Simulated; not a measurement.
# SnF: what a guessed cell relaxes into

Where does this trial cell of SnF go when cell and atoms are let free?

Computed with an electronic-structure code (DFT PBE, scalar-relativistic, plane waves, PAW, unless a step's input says otherwise).

### 1 The system as given

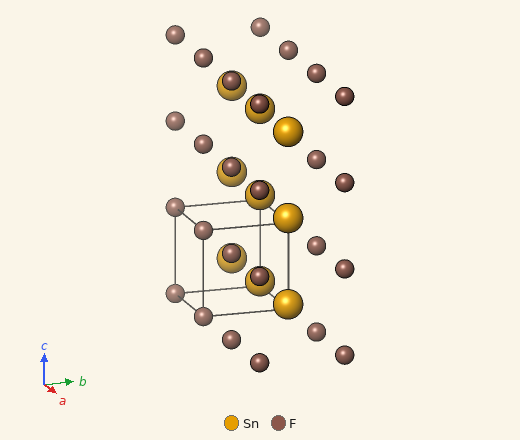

The starting structure, seen slightly off an axis (tin amber, fluorine brown). 3×1×3 cells are drawn. Atoms on the faces are drawn again on the opposite ones.

Structure file:

```cif
data_structure
_symmetry_space_group_name_H-M 'P 1'
_symmetry_Int_Tables_number 1
_cell_length_a 3.4171
_cell_length_b 3.4171
_cell_length_c 3.4171
_cell_angle_alpha 90.000
_cell_angle_beta 90.000
_cell_angle_gamma 90.000
_cell_volume 39.90
loop_
_atom_site_label
_atom_site_type_symbol
_atom_site_fract_x
_atom_site_fract_y
_atom_site_fract_z
_atom_site_occupancy
Sn1 Sn 0.50000 0.50000 0.50000 1
F1 F 0.00000 0.00000 0.00000 1
```

The cell is invented: species swapped into a database cell of BePd (Pm-3m, No. 221), with F on the Be sites and Sn on the Pd sites. Lengths come from tabulated atomic sizes and are only a guess.

### 2 The guess as it stands, on a coarse mesh

input.yaml reads:

```yaml
crystal:
  lattice:
    - [3.41707996, 0.0, 0.0]
    - [0.0, 3.41707996, 0.0]
    - [0.0, 0.0, 3.41707996]
  atoms:
    - { symbol: Sn, position: [0.5, 0.5, 0.5] }
    - { symbol: F, position: [0.0, 0.0, 0.0] }
basis:
  ecutwfc: 420
kpoints:
  mp_grid: { grid: [6, 6, 6] }
hamiltonian:
  xc: pbe
scf:
  occupations: { method: gaussian, width: 0.1 }
  lower_state_search: "off"
output:
  forces: true
  stress: true
  eigenvalues: true
```

Run with:

```console
$ dft run input.yaml --threads 1 --pin off --max-ram 2560MiB --backend cpu --events-out ev --progress --plain --runs-dir out
```

Log, cut to the lines that bear on the results:

```text
Warning: RAYON_NUM_THREADS=1 ignored (pool sized by the plan → 1); use --threads N
[...]
Pseudopotentials: kind: paw
Pseudopotential: Sn, paw, valence charge 14, recommended cutoff 420 eV (normal), Sn.paw
Pseudopotential: F, paw, valence charge 7, recommended cutoff 420 eV (normal), F.paw
Functional definition: PBE
[...]
Crystal: 2 atoms, lattice volume = 39.899 Å³
Basis set: ecut = 420 eV, 751 PW (Γ), exchange–correlation on 48×48×48 points (8 copies of the dense FFT grid, shifted against one another)
Bands: 15, of which v1, the nominal top of the filled ones, is band 11 counted from 1 (10 counted from 0)
Symmetry: 48 space group operations
Space group: Pm-3m (ITA 221), of the structure as read, at distance tolerance 3.4e-5 Å
k-points: 20 of 216
[...]
SCF iter   1: F=—  HF=-6831.858759 eV  |F-HF|=—  |Δ(HF+E_count)|=         —  Δρ=9.89e-4  dr2=3.56e-4  ethr=1.77e-3  ⟨swp⟩=5.3  Hψ=1548  notcnv=0
[...]
SCF iter   6: F=-6831.858063 eV  HF=-6831.858063 eV  |F-HF|=8.27e-9  |Δ(HF+E_count)|=   9.80e-9  Δρ=5.26e-6  dr2=1.01e-8  ethr=2.87e-10  ⟨swp⟩=3.3  Hψ=1296  notcnv=0
[...]
SCF converged after 6 iterations
Free energy (F): -6831.858063 eV
[...]
E sigma→0 (E₀):  -6831.852230 eV
Entropy (-TS):   -0.011665 eV (-5.833 meV/atom)
Fermi energy:    8.091937 eV
[...]
--- Forces (eV/Å), atoms counted from 1 ---
  atom   1  Sn     0.00000000    -0.00000000     0.00000000
  atom   2  F     -0.00000000     0.00000000     0.00000000
[...]
--- Stress (GPa, compression-positive) ---
       -3.765261       0.000000       0.000000
        0.000000      -3.765261       0.000000
        0.000000       0.000000      -3.765261
  P = ⅓ Tr σ = -3.7653 GPa (-37.653 kbar)
--- Band table (eV; the first three rows and the last of 20) ---
  k-point 0: bands = ["-14.7084", "-14.0796", "-14.0796", "-13.9298", "-13.9298", "-13.9298", "-0.5261", "3.8163", "3.8163", "3.8163", "12.9104", "12.9104", "12.9104", "15.0271", "15.0271"]
[...]
```

It took 0.72 s on 1 thread of Arm Neoverse V2, shared host; peak memory 0.27 GiB.

From the probe: pressure -3.8 GPa, largest force 0.00 eV/Å, gap on this mesh none (metal). The relaxation goes to the converged mesh at once.

### 3 Final relaxation

Changes to input.yaml since step 2:

```diff
@@ -11,3 +11,3 @@
 kpoints:
-  mp_grid: { grid: [6, 6, 6] }
+  mp_grid: { grid: [16, 16, 16] }
 hamiltonian:
@@ -16,3 +16,2 @@
   occupations: { method: gaussian, width: 0.1 }
-  lower_state_search: "off"
 output:
@@ -21 +20,10 @@
   eigenvalues: true
+  write_density: true
+  write_potential: true
+  elf: true
+  volumetric_format: npy
+relax:
+  adjacent_minimum: "off"
+  f_tol: 0.01
+  max_steps: 80
+  cell: { stress_tol: 0.05 }
```

Run with:

```console
$ dft run input.yaml --threads 1 --pin off --max-ram 2560MiB --backend cpu --events-out ev --progress --plain --runs-dir out
```

Log:

```text
Warning: RAYON_NUM_THREADS=1 ignored (pool sized by the plan → 1); use --threads N
Engine: dft, aarch64-unknown-linux-gnu
Pseudopotentials: kind: paw
Pseudopotential: Sn, paw, valence charge 14, recommended cutoff 420 eV (normal), Sn.paw
Pseudopotential: F, paw, valence charge 7, recommended cutoff 420 eV (normal), F.paw
Functional definition: PBE
  parameter kappa = 0.804
  parameter beta = 0.06672455060314922
  exchange = pbe_x(kappa = kappa, mu = beta*pi^2/3)
  correlation = pbe_c(beta = beta)
Crystal: 2 atoms, lattice volume = 39.899 Å³
Basis set: ecut = 420 eV, 751 PW (Γ), exchange–correlation on 48×48×48 points (8 copies of the dense FFT grid, shifted against one another)
Bands: 15, of which v1, the nominal top of the filled ones, is band 11 counted from 1 (10 counted from 0)
Symmetry: 48 space group operations
Space group: Pm-3m (ITA 221), of the structure as read, at distance tolerance 3.4e-5 Å
k-points: 165 of 4096
Non-local potential: Sn, projectors of the file, l = 0: 2, l = 1: 2, l = 2: 2, l = 3: 2
Non-local potential: F, projectors of the file, l = 0: 2, l = 1: 2, l = 2: 1
PAW form: soft (Blöchl's): semilocal exchange-correlation on the pseudo side does not see the compensation charge
PAW one-centre angular grid: Sn, 590 points (default); XC on 64 Gauss nodes
PAW one-centre angular grid: F, 110 points (default); XC on 64 Gauss nodes
Initial density: superposition of atomic densities (neutral atoms: chi_scale 0, normalization atom), corrected by the library's trained network
Initial wavefunctions: pseudopotential atomic-orbital guess
Functional: x = pbe(κ = 0.804, μ = 0.2195149727645171), c = pbe(β = 0.06672455060314922)
SCF iter   1: F=—  HF=-6831.893668 eV  |F-HF|=—  |Δ(HF+E_count)|=         —  Δρ=1.84e-3  dr2=1.05e-3  ethr=1.77e-3  ⟨swp⟩=5.2  Hψ=12401  notcnv=0
preconditioner: auto → none  [metal: Δε(μ)=0.014 eV  Ē_g=20.351 eV  σ=0.100 eV  W_gap=0.08  n_scr=6 (ndim 8)  ℏωp=26.9 eV  f_vac=0.000  D(μ)=1.85/eV (n_scr^D=18)  sad-step TF]
SCF iter   2: F=—  HF=-6831.892475 eV  |F-HF|=—  |Δ(HF+E_count)|=   1.19e-3  Δρ=1.29e-3  dr2=6.00e-4  ethr=5.01e-6  ⟨swp⟩=2.3  Hψ=5026  notcnv=0
SCF iter   3: F=—  HF=-6831.892743 eV  |F-HF|=—  |Δ(HF+E_count)|=   2.68e-4  Δρ=7.86e-4  dr2=1.88e-4  ethr=2.86e-6  ⟨swp⟩=2.0  Hψ=4184  notcnv=0  defer=6
SCF iter   4: F=—  HF=-6831.892696 eV  |F-HF|=—  |Δ(HF+E_count)|=   4.74e-5  Δρ=2.71e-4  dr2=2.61e-5  ethr=8.94e-7  ⟨swp⟩=2.0  Hψ=3954  notcnv=0  defer=6
SCF iter   5: F=—  HF=-6831.892681 eV  |F-HF|=—  |Δ(HF+E_count)|=   1.50e-5  Δρ=9.63e-5  dr2=3.11e-6  ethr=1.24e-7  ⟨swp⟩=1.1  Hψ=2470  notcnv=0  defer=3
SCF iter   6: F=—  HF=-6831.892680 eV  |F-HF|=—  |Δ(HF+E_count)|=   1.12e-6  Δρ=2.37e-5  dr2=2.11e-7  ethr=1.48e-8  ⟨swp⟩=2.6  Hψ=4051  notcnv=0  defer=3
SCF iter   7: F=-6831.892680 eV  HF=-6831.892680 eV  |F-HF|=1.42e-10  |Δ(HF+E_count)|=   5.34e-8  Δρ=1.06e-6  dr2=2.83e-10  ethr=4.76e-10  ⟨swp⟩=9.2  Hψ=15356  notcnv=0
SCF 1 converged in 7 iterations: F = -6831.892680 eV  dr2 = 2.83e-10
relax step   1: F+E_penalty+E_count = -6831.89267970 eV  Δ(F+E_penalty+E_count) = +0.000e0 eV  max|allowed force component| = 9.779e-30 eV/Å  Δτ_max = 0.0000 Å  P = -4.038 GPa  Ω = 39.899 Å³  (7 SCF iters, dr2 threshold 1.00e-7 eV, accepted)
Crystal: 2 atoms, lattice volume = 34.312 Å³
Basis set: ecut = 420 eV, 691 PW (Γ), exchange–correlation on 48×48×48 points (8 copies of the dense FFT grid, shifted against one another)
Initial density: handed on by an earlier stage of this run
Initial wavefunctions: those handed on with the density
iter 1 solved again at ethr=9.88e-4 eV; its pass at ethr=3.10e-3 eV (dr2=2.07e-1 eV) is discarded
SCF iter   1: F=—  HF=-6831.967524 eV  |F-HF|=—  |Δ(HF+E_count)|=         —  Δρ=2.13e-2  dr2=2.07e-1  ethr=9.88e-4  ⟨swp⟩=1.0  Hψ=16637  notcnv=0
preconditioner: auto → none  [metal: Δε(μ)=0.027 eV  Ē_g=21.170 eV  σ=0.100 eV  W_gap=0.15  n_scr=6 (ndim 8)  ℏωp=29.0 eV  f_vac=0.000  D(μ)=1.37/eV (n_scr^D=6)]
SCF iter   2: F=—  HF=-6831.921887 eV  |F-HF|=—  |Δ(HF+E_count)|=   4.56e-2  Δρ=7.38e-3  dr2=3.16e-2  ethr=9.85e-4  ⟨swp⟩=2.0  Hψ=3218  notcnv=0
SCF iter   3: F=—  HF=-6831.912380 eV  |F-HF|=—  |Δ(HF+E_count)|=   9.51e-3  Δρ=9.47e-4  dr2=5.01e-4  ethr=1.51e-4  ⟨swp⟩=1.4  Hψ=3859  notcnv=0  defer=5
SCF iter   4: F=—  HF=-6831.912280 eV  |F-HF|=—  |Δ(HF+E_count)|=   9.99e-5  Δρ=1.67e-4  dr2=5.29e-6  ethr=2.39e-6  ⟨swp⟩=2.6  Hψ=3685  notcnv=0  defer=10
SCF iter   5: F=—  HF=-6831.912230 eV  |F-HF|=—  |Δ(HF+E_count)|=   4.99e-5  Δρ=7.06e-5  dr2=4.78e-7  ethr=2.52e-8  ⟨swp⟩=2.0  Hψ=4013  notcnv=0  defer=10
SCF iter   6: F=-6831.912230 eV  HF=-6831.912230 eV  |F-HF|=2.69e-9  |Δ(HF+E_count)|=   4.58e-7  Δρ=1.85e-5  dr2=4.23e-8  ethr=9.52e-10  ⟨swp⟩=9.6  Hψ=17871  notcnv=0
SCF 2 converged in 6 iterations: F = -6831.912230 eV  dr2 = 4.23e-8
relax step   2: F+E_penalty+E_count = -6831.91223040 eV  Δ(F+E_penalty+E_count) = -1.955e-2 eV  max|allowed force component| = 3.287e-30 eV/Å  Δτ_max = 0.0000 Å  P = +4.794 GPa  Ω = 34.312 Å³  energy of the carried Pulay correction = +1.258e-2 eV  (6 SCF iters, dr2 threshold 2.00e-7 eV, accepted)
Crystal: 2 atoms, lattice volume = 37.135 Å³
Basis set: ecut = 420 eV, 739 PW (Γ), exchange–correlation on 48×48×48 points (8 copies of the dense FFT grid, shifted against one another)
iter 1 solved again at ethr=3.02e-4 eV; its pass at ethr=3.10e-3 eV (dr2=6.35e-2 eV) is discarded
SCF iter   1: F=—  HF=-6831.957585 eV  |F-HF|=—  |Δ(HF+E_count)|=         —  Δρ=1.10e-2  dr2=6.31e-2  ethr=3.02e-4  ⟨swp⟩=1.0  Hψ=16747  notcnv=0
preconditioner: auto → none  [metal: Δε(μ)=0.017 eV  Ē_g=20.762 eV  σ=0.100 eV  W_gap=0.10  n_scr=6 (ndim 8)  ℏωp=27.9 eV  f_vac=0.000  D(μ)=1.79/eV (n_scr^D=18)]
SCF iter   2: F=—  HF=-6831.942568 eV  |F-HF|=—  |Δ(HF+E_count)|=   1.50e-2  Δρ=3.37e-3  dr2=8.00e-3  ethr=3.00e-4  ⟨swp⟩=2.0  Hψ=3074  notcnv=0
SCF iter   3: F=—  HF=-6831.940009 eV  |F-HF|=—  |Δ(HF+E_count)|=   2.56e-3  Δρ=3.64e-4  dr2=7.85e-5  ethr=3.81e-5  ⟨swp⟩=1.4  Hψ=3083  notcnv=0
SCF iter   4: F=—  HF=-6831.939952 eV  |F-HF|=—  |Δ(HF+E_count)|=   5.77e-5  Δρ=8.01e-5  dr2=6.65e-7  ethr=3.74e-7  ⟨swp⟩=2.3  Hψ=3853  notcnv=0
iter 5 did not close the SCF: its close was put off for the readings that it lacked (scf_convergence_deferred on its scf_iter line)
SCF iter   5: F=-6831.939953 eV  HF=-6831.939953 eV  |F-HF|=4.95e-8  |Δ(HF+E_count)|=   8.75e-7  Δρ=1.49e-5  dr2=4.79e-8  ethr=3.17e-9  ⟨swp⟩=2.4  Hψ=4011  notcnv=0
SCF iter   6: F=-6831.939953 eV  HF=-6831.939953 eV  |F-HF|=4.67e-10  |Δ(HF+E_count)|=   2.35e-8  Δρ=1.39e-6  dr2=9.96e-10  ethr=2.28e-10  ⟨swp⟩=6.7  Hψ=16065  notcnv=0
SCF 3 converged in 6 iterations: F = -6831.939953 eV  dr2 = 9.96e-10
relax step   3: F+E_penalty+E_count = -6831.93995258 eV  Δ(F+E_penalty+E_count) = -2.772e-2 eV  max|allowed force component| = 2.038e-30 eV/Å  Δτ_max = 0.0000 Å  P = -0.530 GPa  Ω = 37.135 Å³  energy of the carried Pulay correction = +5.994e-3 eV  (6 SCF iters, dr2 threshold 2.00e-7 eV, accepted)
[... 12 lines left out ...]
relax step   4: F+E_penalty+E_count = -6831.94119038 eV  Δ(F+E_penalty+E_count) = -1.238e-3 eV  max|allowed force component| = 6.442e-30 eV/Å  Δτ_max = 0.0000 Å  P = -0.060 GPa  Ω = 36.833 Å³  energy of the carried Pulay correction = +6.674e-3 eV  (6 SCF iters, dr2 threshold 2.00e-7 eV, accepted)
[... 12 lines left out ...]
relax step   5: F+E_penalty+E_count = -6831.94128000 eV  Δ(F+E_penalty+E_count) = -8.961e-5 eV  max|allowed force component| = 1.397e-30 eV/Å  Δτ_max = 0.0000 Å  P = -0.002 GPa  Ω = 36.797 Å³  energy of the carried Pulay correction = +6.757e-3 eV  (6 SCF iters, accepted)
[... 10 lines left out ...]
relax step   6: F+E_penalty+E_count = -6831.93689267 eV  Δ(F+E_penalty+E_count) = +4.387e-3 eV  max|allowed force component| = 4.717e-30 eV/Å  Δτ_max = 0.0000 Å  P = -0.228 GPa  Ω = 36.797 Å³  stress off target by 2.28e-1 GPa  SCF on the basis re-selected at this cell (its energy is not comparable with the rows above)  (6 SCF iters)
[... 13 lines left out ...]
relax step   7: F+E_penalty+E_count = -6831.93733594 eV  Δ(F+E_penalty+E_count) = -4.433e-4 eV  max|allowed force component| = 8.447e-30 eV/Å  Δτ_max = 0.0000 Å  P = +0.005 GPa  Ω = 36.655 Å³  energy of the carried Pulay correction = +3.443e-4 eV  (6 SCF iters, dr2 threshold 1.29e-7 eV, accepted)
iter 1 solved again at ethr=2.35e-7 eV; its pass at ethr=3.10e-3 eV (dr2=4.93e-5 eV) is discarded
SCF iter   1: F=—  HF=-6831.937044 eV  |F-HF|=—  |Δ(HF+E_count)|=         —  Δρ=3.22e-5  dr2=5.50e-8  ethr=2.35e-7  ⟨swp⟩=3.0  Hψ=18596  notcnv=0
preconditioner: auto → none  [metal: Δε(μ)=0.034 eV  Ē_g=20.816 eV  σ=0.100 eV  W_gap=0.19  n_scr=6 (ndim 8)  ℏωp=28.1 eV  f_vac=0.000  D(μ)=1.62/eV (n_scr^D=18)]
SCF iter   2: F=—  HF=-6831.936991 eV  |F-HF|=—  |Δ(HF+E_count)|=   5.25e-5  Δρ=1.31e-5  dr2=7.43e-9  ethr=2.62e-10  ⟨swp⟩=2.0  Hψ=4235  notcnv=0
SCF iter   3: F=—  HF=-6831.936991 eV  |F-HF|=—  |Δ(HF+E_count)|=   1.31e-8  Δρ=2.18e-6  dr2=2.76e-10  ethr=3.54e-11  ⟨swp⟩=2.0  Hψ=4174  notcnv=0
iter 4 did not close the SCF: its close was put off for the readings that it lacked (scf_convergence_deferred on its scf_iter line)
SCF iter   4: F=-6831.936991 eV  HF=-6831.936991 eV  |F-HF|=1.55e-11  |Δ(HF+E_count)|=  5.40e-10  Δρ=2.35e-7  dr2=1.44e-11  ethr=1.32e-12  ⟨swp⟩=2.0  Hψ=4222  notcnv=0
iter 5 did not close the SCF: its close was put off for the readings that it lacked (scf_convergence_deferred on its scf_iter line)
SCF iter   5: F=-6831.936991 eV  HF=-6831.936991 eV  |F-HF|=3.64e-12  |Δ(HF+E_count)|=  9.09e-12  Δρ=5.52e-8  dr2=6.42e-13  ethr=1.00e-12  ⟨swp⟩=1.0  Hψ=2475  notcnv=0
iter 6 did not close the SCF: its close was put off for the readings that it lacked (scf_convergence_deferred on its scf_iter line)
SCF iter   6: F=-6831.936991 eV  HF=-6831.936991 eV  |F-HF|=0.00e0  |Δ(HF+E_count)|=  1.82e-12  Δρ=9.97e-9  dr2=3.35e-14  ethr=1.00e-12  ⟨swp⟩=1.0  Hψ=2475  notcnv=0
iter 7 did not close the SCF: its close was put off for the readings that it lacked (scf_convergence_deferred on its scf_iter line)
SCF iter   7: F=-6831.936991 eV  HF=-6831.936991 eV  |F-HF|=9.09e-13  |Δ(HF+E_count)|=  9.09e-13  Δρ=2.12e-9  dr2=1.42e-15  ethr=1.00e-12  ⟨swp⟩=1.0  Hψ=2475  notcnv=0
SCF iter   8: F=-6831.936991 eV  HF=-6831.936991 eV  |F-HF|=0.00e0  |Δ(HF+E_count)|=  2.73e-12  Δρ=2.94e-10  dr2=3.19e-17  ethr=1.00e-12  ⟨swp⟩=2.0  Hψ=7074  notcnv=0
SCF 8 converged in 8 iterations: F = -6831.936991 eV  dr2 = 3.19e-17
relax step   8: F+E_penalty+E_count = -6831.93699115 eV  Δ(F+E_penalty+E_count) = +3.448e-4 eV  max|allowed force component| = 5.292e-30 eV/Å  Δτ_max = 0.0000 Å  P = -0.005 GPa  Ω = 36.655 Å³  stress off target by 5.30e-3 GPa  SCF on the basis re-selected at this cell (its energy is not comparable with the rows above)  (8 SCF iters)
basis re-selected at this cell: Δ(F+E_penalty+E_count) = +3.448e-4 eV, ΔP = -0.011 GPa vs the last step (what re-selecting the basis moved, of the pressure what is left beyond the Pulay correction that the steps carried, after the strain that the cell walked since its last selection, with what the two solves' SCF thresholds leave and, on support functions, any second-order correction that the steps lacked; it is no measure of the basis error at this ecutwfc). This SCF's stress stands 5.30e-3 GPa from its target on what of the cell is left free (relax.cell.stress_tol is 5.00e-2 GPa) and its largest allowed force component is 5.29e-30 eV/Å (relax.f_tol is 1.00e-2 eV/Å): within both
SCF converged after 8 iterations
Free energy (F): -6831.936991 eV
Harris-Foulkes:  -6831.936991 eV  (|F-HF|=0.00e0)
Internal energy: -6831.928871 eV  (E = F + TS)
E sigma→0 (E₀):  -6831.932931 eV
Entropy (-TS):   -0.008121 eV (-4.060 meV/atom)
Fermi energy:    9.373383 eV
--- Per-component energies (eV) ---
  E_band       = -115.555822
  E_kinetic    = 390.014773
  E_local      = -1306.302886  (includes V_loc(G=0)·N_el)
  E_nonlocal   = 40.134508
  E_hartree    = 686.709475
  E_xc         = -462.556415
  E_vxc        = -198.107222  (∫ρ·V_xc dr)
  E_paw        = -4332.589060  (= ΣΔE_a)
  E_vpaw       = -414.715971  (= ΣTr[D̂ρ^β])
  E_aug_tail   = 0.002026  (compensation charges beyond the density's cutoff)
  E_ewald      = -1847.341292
  E_smearing   = -0.008121  (= −TS)
  E_closure    = 0.000000  (closes the sum)
  Σ components = -6831.936991   (vs F -6831.936991, Δ=0.00e0)
--- Forces (eV/Å), atoms counted from 1 ---
  atom   1  Sn    -0.00000000    -0.00000000     0.00000000
  atom   2  F     -0.00000000    -0.00000000    -0.00000000
  max |Σ_I F_I| component: 1.06e-29 eV/Å
--- Stress (GPa, compression-positive) ---
       -0.005300       0.000000      -0.000000
        0.000000      -0.005300      -0.000000
       -0.000000      -0.000000      -0.005300
  P = ⅓ Tr σ = -0.0053 GPa (-0.053 kbar)
--- Band table (eV; the first three rows and the last of 165) ---
  k-point 0: bands = ["-14.0217", "-12.9002", "-12.9002", "-12.7054", "-12.7054", "-12.7054", "0.3917", "4.5591", "4.5591", "4.5591", "14.5536", "14.5536", "14.5536", "16.3100", "16.3100"]
  k-point 1: bands = ["-14.0175", "-12.8999", "-12.8945", "-12.7072", "-12.7072", "-12.7052", "0.3957", "4.5699", "4.5699", "4.5741", "13.8550", "14.5615", "14.5615", "16.3537", "16.9657"]
  k-point 2: bands = ["-14.0054", "-12.8991", "-12.8781", "-12.7123", "-12.7123", "-12.7048", "0.4070", "4.6007", "4.6007", "4.6244", "12.6791", "14.5840", "14.5840", "16.4847", "18.0104"]
  k-point 164: bands = ["-13.7619", "-12.8060", "-12.8060", "-12.8060", "-12.6541", "-12.6541", "4.1190", "4.1190", "4.1190", "6.0946", "8.7966", "8.7966", "8.7966", "18.1945", "18.1945"]
--- Relaxed structure (6 steps of the walk, 6 accepted, 2 SCFs on fresh bases) ---
  F+E_penalty+E_count = -6831.93699115 eV   max|allowed force component| = 5.292e-30 eV/Å   (the final SCF, on the basis selected at the relaxed cell)
  cell:  # Å, volume = 36.6546 Å³
    - [3.3218191663975025, -2.2830294549090357e-33, 3.611118645726067e-35]
    - [-2.2830294549090357e-33, 3.3218191663975025, 0.0]
    - [3.611118645726067e-35, 0.0, 3.3218191663975025]
  atoms:
    - { symbol: Sn, position: [0.5, 0.5, 0.5] }
    - { symbol: F, position: [2.72415673816107e-34, -3.9922986679929316e-35, 0.0] }
```

Wall time 36 s (1 thread of Arm Neoverse V2, shared host); peak memory 0.38 GiB.

Relaxation path:

| step | energy from step 1 (eV/cell) | largest force component (eV/Å) | pressure (GPa) | volume (Å³) |
| --- | --- | --- | --- | --- |
| 1 | 0.0000 | 0.0000 | -4.04 | 39.90 |
| 2 | -0.0195 | 0.0000 | 4.79 | 34.31 |
| 3 | -0.0473 | 0.0000 | -0.53 | 37.13 |
| 4 | -0.0485 | 0.0000 | -0.06 | 36.83 |
| 5 | -0.0486 | 0.0000 | 0.00 | 36.80 |
| 6 | -0.0442 | 0.0000 | -0.23 | 36.80 |
| 7 | -0.0447 | 0.0000 | 0.01 | 36.65 |
| 8 | -0.0443 | 0.0000 | -0.01 | 36.65 |

Step 1 is the start. Steps 6, 8 each repeat the geometry before them on a plane-wave basis chosen anew, so the energy can jump there without any move.

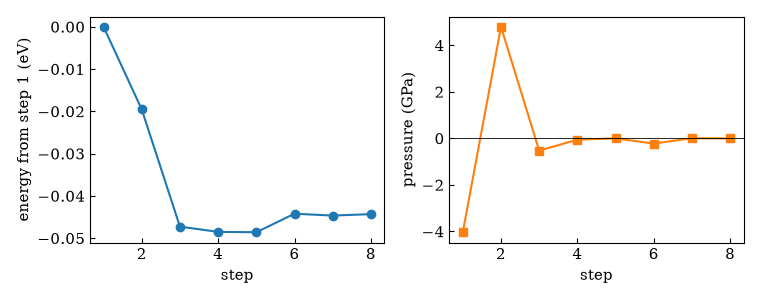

Energy and pressure along the relaxation.

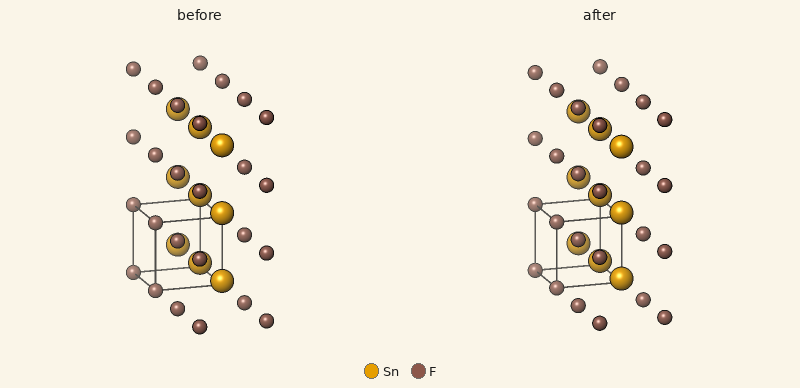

Before and after, at one scale.

|  | before | after | change |
| --- | --- | --- | --- |
| a (Å) | 3.417 | 3.322 | -2.8 % |
| b (Å) | 3.417 | 3.322 | -2.8 % |
| c (Å) | 3.417 | 3.322 | -2.8 % |
| volume (Å³/atom) | 19.95 | 18.33 | -8.1 % |
| shortest distance (Å) | 2.959 | 2.877 | -2.8 % |
| space group (0.01 Å) | Pm-3m | Pm-3m | same |

Forces and stress were held to the start's 48 operations: a distortion of lower symmetry was not tested.

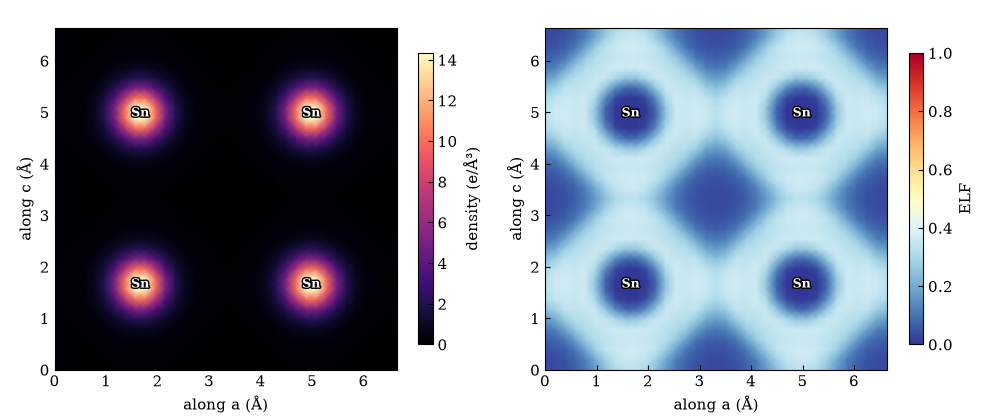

Density (left) and ELF (right) in a lattice plane of the grid's cell (edges 3.32 and 3.32 Å, at 0.500 of the third edge), which holds Sn. Only atoms in the plane are labelled. Both are smooth fields of the valence electrons: close to the nuclei they are not physical.

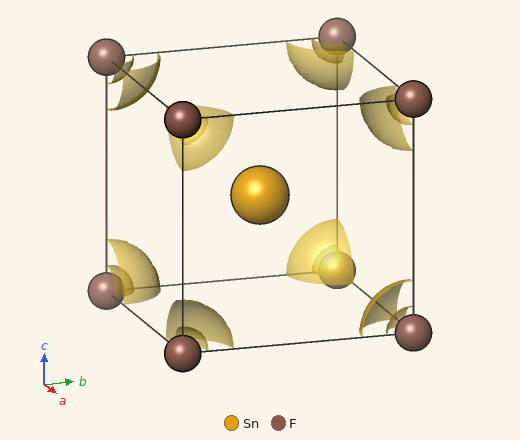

Surface of ELF = 0.75, drawn in one cell.

Maxima of ELF outside the ion cores: 0.81 in the shell around F, 0.6 Å from F.

(Continued in part 2 of 2.)
